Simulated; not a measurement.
**Run report: Ti, single-point calculation**

System: Ti (slab, 3 atoms in the cell).
Method: DFT LDA, scalar-relativistic, plane waves, PAW, no spin polarisation.

The structure derives from an entry of the Crystallography Open Database. Figures and captions count atoms from 1; the log counts them from 0 in places.

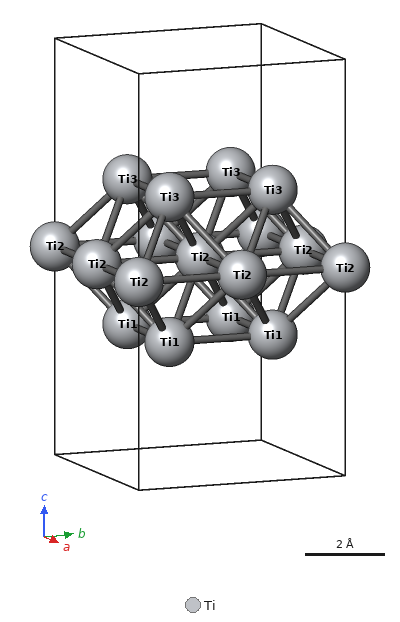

The structure (ball-and-stick view of the 2 × 2 repeat of the cell, with the vacuum cut short, seen slightly off an axis; atoms are numbered from 1 in the order of the input).

Input:
```yaml
crystal:
  lattice:
    - [2.8293575038, 0.0, 0.0]
    - [0.0, 2.8293575038, 0.0]
    - [0.0, 0.0, 19.2350534438]
  atoms:
    - { symbol: Ti, position: [0.5, 0.5, 0.2079536723] }
    - { symbol: Ti, position: [0.0, 0.0, 0.3050337065] }
    - { symbol: Ti, position: [0.5, 0.5, 0.4021331922] }
basis:
  ecutwfc: 420
kpoints:
  mp_grid: { grid: [9, 9, 1] }
hamiltonian:
  xc: lda
scf:
  occupations: { method: gaussian, width: 0.1 }
output:
  forces: true
  eigenvalues: true
  write_density: true
  write_potential: true
  elf: true
  volumetric_format: npy
efield:
  axis: 3
  dipole_correction: true
  ramp_width: 0.04
```

Machine: 1 thread of AMD EPYC (Zen 3), 32 GiB of memory available, shared host.

Command:
```bash
dft run input.yaml --threads 1 --pin off --max-ram 3072MiB --backend cpu --events-out ev --progress --plain --runs-dir out
```

The program's output:
```
Engine: dft, x86_64-unknown-linux-gnu
Pseudopotentials: kind: paw
Pseudopotential: Ti, paw, valence charge 12, recommended cutoff 420 eV (normal), Ti.paw
Functional definition: SPW92
  exchange = slater_x
  correlation = pw_c
Crystal: 3 atoms, lattice volume = 153.982 Å³
Basis set: ecut = 420 eV, 3029 PW (Γ)
Bands: 22, of which v1, the nominal top of the filled ones, is band 18 counted from 1 (17 counted from 0)
Symmetry: 8 space group operations
Space group: P4mm (ITA 99), of the structure as read, at distance tolerance 5.4e-5 Å
k-points: 15 of 81
Non-local potential: Ti, projectors of the file, l = 0: 3, l = 1: 2, l = 2: 3, l = 3: 1
PAW form: soft (Blöchl's): semilocal exchange-correlation on the pseudo side does not see the compensation charge
PAW frozen core: Ti, regenerated for the run's functional, and the local potential with it (the file was generated under x = pbe(κ = 0.804, μ = 0.2195149727645171), c = pbe(β = 0.06672455060314922))
PAW one-centre angular grid: Ti, 590 points (default); XC on 64 Gauss nodes
Initial density: superposition of atomic densities (neutral atoms: chi_scale 0, normalization atom), corrected by the library's trained network
Initial wavefunctions: pseudopotential atomic-orbital guess
Functional: x = slater, c = lda
SCF iter   1: F=—  HF=-7348.877329 eV  |F-HF|=—  |Δ(HF+E_count)|=         —  Δρ=5.07e-3  dr2=4.09e-2  ethr=1.77e-3  p=0.000 e·Å  D=2.63e-5 V/Å  ΔV_dip=-0.00 eV  dr2_dipole=1.42e-6  V_vac-E_F(+/−)=4.09/4.08 eV  ⟨swp⟩=7.0  Hψ=1611  notcnv=0
efield: sawtooth ramp at fractional position 0.7850 (placed from the atoms, in the widest stretch of the axis that holds none; the zero of the levels goes with the place), width 0.0400; the density the first Hamiltonian is built on has a dipole p = 0.000 e·Å; the dipole correction subtracts the counter field D = 2.63e-5 V/Å, which shifts the + side's vacuum level by -0.00 eV against the − side's; the planar-averaged density in the ramp window peaks in size at 9.2e-5 e/Å³
preconditioner: auto → LDOS  [metal: Δε(μ)=0.045 eV  Ē_g=2.360 eV  σ=0.100 eV  W_gap=0.24  n_scr=12 (ndim 8)  ℏωp=10.4 eV  f_vac=0.585  D(μ)=7.68/eV (n_scr^D=70)  β→1.0]
SCF iter   2: F=—  HF=-7348.875733 eV  |F-HF|=—  |Δ(HF+E_count)|=   1.60e-3  Δρ=2.89e-3  dr2=1.40e-2  ethr=1.14e-4  p=0.000 e·Å  D=8.47e-5 V/Å  ΔV_dip=-0.00 eV  dr2_dipole=7.87e-6  V_vac-E_F(+/−)=4.23/4.23 eV  ⟨swp⟩=2.2  Hψ=648  notcnv=0
SCF iter   3: F=—  HF=-7348.874916 eV  |F-HF|=—  |Δ(HF+E_count)|=   8.17e-4  Δρ=1.08e-3  dr2=2.44e-3  ethr=3.89e-5  p=0.000 e·Å  D=2.90e-5 V/Å  ΔV_dip=-0.00 eV  dr2_dipole=1.62e-7  V_vac-E_F(+/−)=4.24/4.24 eV  ⟨swp⟩=2.1  Hψ=521  notcnv=0
SCF iter   4: F=—  HF=-7348.874841 eV  |F-HF|=—  |Δ(HF+E_count)|=   7.57e-5  Δρ=2.78e-4  dr2=1.12e-4  ethr=6.76e-6  p=0.000 e·Å  D=1.29e-5 V/Å  ΔV_dip=-0.00 eV  dr2_dipole=2.09e-8  V_vac-E_F(+/−)=4.25/4.25 eV  ⟨swp⟩=2.1  Hψ=409  notcnv=0
SCF iter   5: F=—  HF=-7348.874904 eV  |F-HF|=—  |Δ(HF+E_count)|=   6.30e-5  Δρ=1.44e-4  dr2=5.55e-5  ethr=3.12e-7  p=0.000 e·Å  D=5.87e-6 V/Å  ΔV_dip=-0.00 eV  dr2_dipole=7.44e-10  V_vac-E_F(+/−)=4.26/4.26 eV  ⟨swp⟩=3.1  Hψ=674  notcnv=0
SCF iter   6: F=—  HF=-7348.874907 eV  |F-HF|=—  |Δ(HF+E_count)|=   3.13e-6  Δρ=3.41e-5  dr2=2.19e-6  ethr=1.54e-7  p=0.000 e·Å  D=2.96e-6 V/Å  ΔV_dip=-0.00 eV  dr2_dipole=2.26e-9  V_vac-E_F(+/−)=4.26/4.26 eV  ⟨swp⟩=2.2  Hψ=434  notcnv=0
SCF iter   7: F=—  HF=-7348.874908 eV  |F-HF|=—  |Δ(HF+E_count)|=   1.08e-6  Δρ=2.00e-5  dr2=6.24e-7  ethr=6.07e-9  p=-0.000 e·Å  D=-2.05e-7 V/Å  ΔV_dip=0.00 eV  dr2_dipole=5.54e-9  V_vac-E_F(+/−)=4.26/4.26 eV  ⟨swp⟩=2.5  Hψ=510  notcnv=0
SCF iter   8: F=-7348.874908 eV  HF=-7348.874908 eV  |F-HF|=5.10e-8  |Δ(HF+E_count)|=   2.37e-7  Δρ=4.51e-6  dr2=8.86e-8  ethr=2.78e-10  p=0.000 e·Å  D=9.73e-7 V/Å  ΔV_dip=-0.00 eV  dr2_dipole=7.20e-9  V_vac-E_F(+/−)=4.26/4.26 eV  ⟨swp⟩=11.0  Hψ=2820  notcnv=0
SCF 1 converged in 8 iterations: F = -7348.874908 eV  dr2 = 8.86e-8
  greatest PAW one-centre occupation: 0.999 electrons in one spin orbital (limit 2), on the Ti atom at site 1 (counted from 0), in its partial waves of l = 0
WARN: The output density's exchange-correlation potential varies sharply where the density is thin. Do not read a vacuum level from v_tot or v_xc, or from such a field of the output density. On a cell that repeats whose density bears no net charge and no dipole along the vacuum's axis use v_es (v_loc + v_h of the components); under efield.dipole_correction with no amplitude use v_es + v_field, which holds any external_charges[].barrier, or the levels of the report's work_function block, which leave it out; under a non-zero efield.amplitude the vacuum is tilted and has no level; on a cell that repeats and bears such a dipole with no correction it is tilted too, and efield.dipole_correction with no amplitude gives each side of its ramp a level where efield: is served; in a cell that repeats whose density bears a net charge (total_charge, or a fill off its count) it is curved and has none; of a slab under crystal.periodic whose density bears no net charge use v_es, which has a level on each side, short of where the two are joined; of another it falls or rises all the way out and has none; of a slab beside external_charges read slab_vacuum_level instead, which it has where they leave it neutral. The grid or the basis barely resolves most such structure, and the values can differ between equally converged runs; as a rule a tighter scf.convergence.dr2_threshold does not remove it. Where the density itself ripples (under the LDA too) a higher basis.ecutwfc lessens it. The files hold the spikes' plane waves up to the density's cutoff. Files: v_tot_of_output_density and the like, and their columns of v_z.tsv (output.write_potential); v_xc_of_output_density and the like, and their columns of v_comp_z.tsv (output.write_potential_components). Measured: with its Gaussian average of σ = 0.25 Å subtracted twice, the exchange-correlation potential is over 0.1 eV at 65 of the grid points where the equally averaged density (valence and model cores) is under 1e-3 e/Å³, and 0.164 eV at the most among them, at an averaged density of 1.1e-5 e/Å³. The input density's (outcome.potential() and, of a run that writes arrays, v_tot and v_xc) is over 0.1 eV, so measured, at 75 points of its own thin density, 0.172 eV at the most. See output.write_potential in the manual, Limitations
SCF converged after 8 iterations
Free energy (F): -7348.874908 eV
Harris-Foulkes:  -7348.874908 eV  (|F-HF|=5.10e-8)
Internal energy: -7348.837043 eV  (E = F + TS)
E sigma→0 (E₀):  -7348.855976 eV
Entropy (-TS):   -0.037865 eV (-12.622 meV/atom)
Fermi energy:    1.680838 eV
Dipole field:    D = -0.000129 V/Å  (p = -0.000110 e·Å, saw-weighted, corrected)
Work function:   Φ+ = 4.2624 eV   Φ− = 4.2599 eV
Levels:          The Fermi level and band energies are counted from a zero that moves with the ramp; work functions are not
--- Per-component energies (eV) ---
  E_band       = -876.443996
  E_kinetic    = 820.381210
  E_local      = -26437.149316  (includes V_loc(G=0)·N_el)
  E_nonlocal   = 39.129973
  E_hartree    = 12791.297129
  E_xc         = -288.854509
  E_vxc        = -363.458357  (∫ρ·V_xc dr)
  E_paw        = -2998.808260  (= ΣΔE_a)
  E_vpaw       = -517.986660  (= ΣTr[D̂ρ^β])
  E_aug_tail   = 0.000328  (compensation charges beyond the density's cutoff)
  E_efield     = 0.000000  (sawtooth field / dipole correction)
  E_vefield    = -0.000000  (∫n·V_field dr)
  E_ewald      = 8724.188550
  E_core_change = 0.977851  (= ΣΔE_core)
  E_smearing   = -0.037865  (= −TS)
  E_closure    = -0.000000  (closes the sum)
  Σ components = -7348.874908   (vs F -7348.874908, Δ=0.00e0)
--- Forces (eV/Å), atoms counted from 1 ---
  atom   1  Ti     0.00000000     0.00000000     0.00519081
  atom   2  Ti    -0.00000000     0.00000000     0.00185886
  atom   3  Ti     0.00000000     0.00000000    -0.00643162
  max |Σ_I F_I| component: 6.18e-4 eV/Å
--- Band table (eV; the first three rows and the last of 15) ---
  k-point 0: bands = ["-54.4130", "-54.3805", "-53.9358", "-31.2231", "-31.0571", "-30.7338", "-30.7338", "-30.6720", "-30.6720", "-30.3650", "-30.2617", "-30.2617", "-3.6452", "-1.9416", "-1.1181", "-0.1443", "0.9348", "1.6292", "1.7418", "2.3945", "2.8329", "2.8329"]
  k-point 1: bands = ["-54.4026", "-54.3735", "-53.9322", "-31.2066", "-31.0729", "-30.7792", "-30.7529", "-30.7226", "-30.6670", "-30.3453", "-30.3095", "-30.2630", "-3.3686", "-1.7013", "-0.9023", "0.0015", "1.0185", "1.6205", "1.8076", "2.4801", "2.8318", "2.8660"]
  k-point 2: bands = ["-54.3760", "-54.3557", "-53.9234", "-31.1719", "-31.1251", "-30.9167", "-30.8938", "-30.6934", "-30.6542", "-30.4151", "-30.3273", "-30.2673", "-2.6120", "-1.1261", "-0.4038", "0.3859", "1.2800", "1.5525", "1.8540", "2.8336", "2.8945", "2.9385"]
  k-point 14: bands = ["-54.2670", "-54.2661", "-53.8511", "-31.2111", "-31.2110", "-31.0858", "-31.0735", "-30.9648", "-30.9406", "-30.5944", "-30.5886", "-30.4360", "-0.6702", "-0.5983", "0.1729", "0.2164", "0.2553", "1.5027", "1.5694", "3.6666", "3.9978", "4.0284"]
```

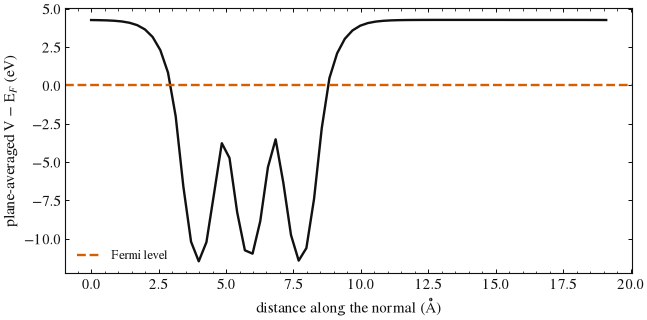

Plane average of the electrostatic potential energy of an electron across the cell, from the Fermi level. The vacuum level lies 4.26 eV above the Fermi level.

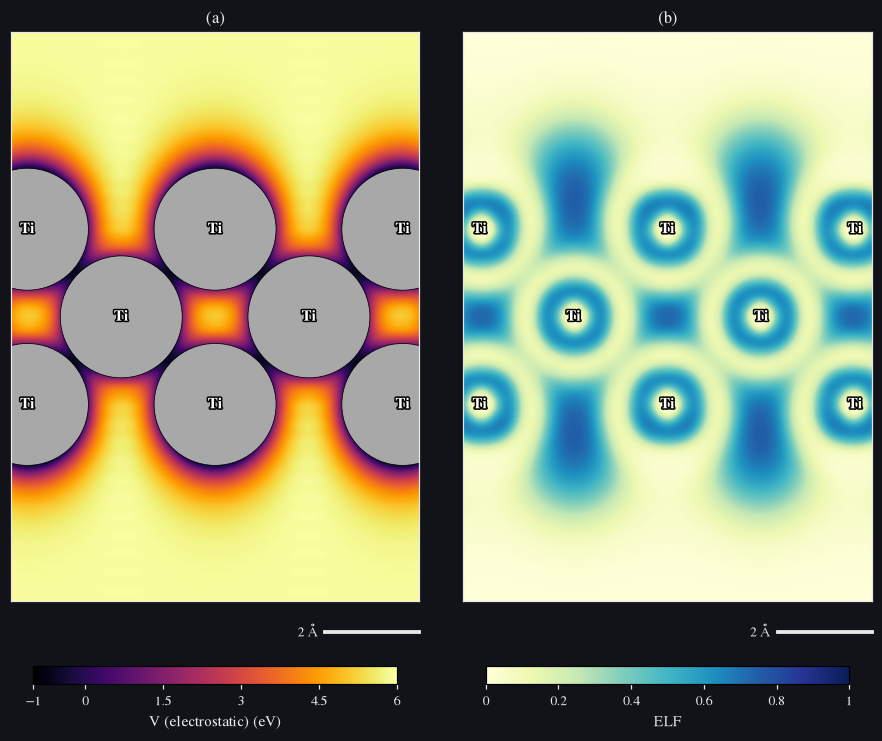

(a) electrostatic potential (local pseudopotential plus Hartree) felt by an electron; (b) ELF on the (110) plane of the calculation cell, a cut from vacuum to vacuum. Grey discs, where drawn, cover atomic cores. The section cuts through Ti sites. Ti–Ti (2.74 Å): the ELF is about 0.20 at the midpoint; no localised pair between them. The strong features right at Ti lie inside the PAW spheres (semicore, d or f shells) and say nothing about bonding. In a PAW calculation such maps are meaningful between the atoms, not at the nuclei.

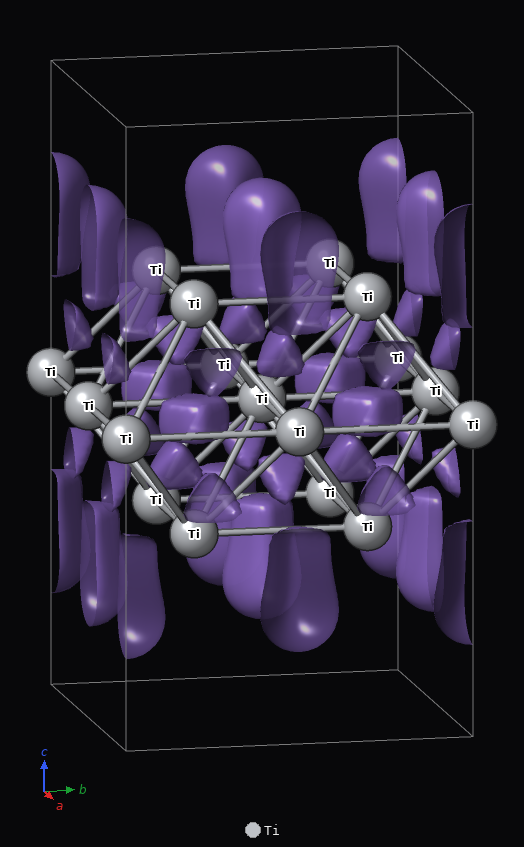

Isosurface of the electron localisation function at 0.55 (purple), seen slightly off an axis. Only the valence region is drawn (cores and ρ < 0.01 e/Å³ removed). Sticks mark near contacts. Counts are for one cell; the picture repeats the cell along the surface. Profiles from the grid: Ti–Ti (2.74 Å): the ELF is about 0.20 at the midpoint (no localised pair between them). Ti–Ti (2.83 Å): the ELF is about 0.25 at the midpoint (no shared electron pair).

Key numbers:

- outcome: converged
- electrons treated: 36
- free energy: −7348.8749 eV
- work function, top face: 4.26 eV
- work function, bottom face: 4.26 eV
- Fermi energy: 1.681 eV
- gap on the k-point mesh: none (metallic)
- work function (upper face): 4.26 eV
- largest force (length of the vector): 0.006 eV/Å
- wall time: 5.3 s
- peak memory: 0.39 GiB

The program warns: the exchange-correlation potential is rough where the density is thin.
